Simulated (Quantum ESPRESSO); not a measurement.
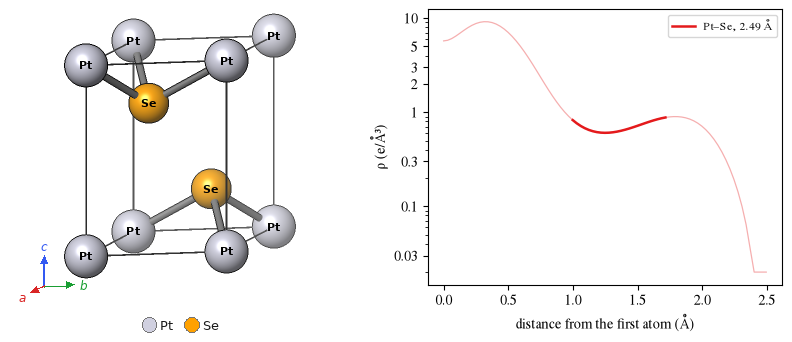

Figure 1: PtSe₂. Valence pseudo-density along straight lines between neighbouring atoms. Thin, pale parts lie inside the atomic spheres. The structure is drawn too.

Space group P-3m1.

Method: Kohn-Sham DFT of a periodic cell, GauPBE, SG15 PBE 1.2 in Quantum ESPRESSO 7.5.

Core electrons are replaced by pseudopotentials, and the valence fields are smoothed inside the atomic spheres.

**What can be read from the curves?**

Pt–Se (2.49 Å): ρ is about 0.6 e/Å³ halfway.

Cost: the GauPBE single point behind this (3 atoms in its input) took 9 min (wall time) on 2 MPI ranks of Arm Neoverse V1. The host was shared with other jobs.
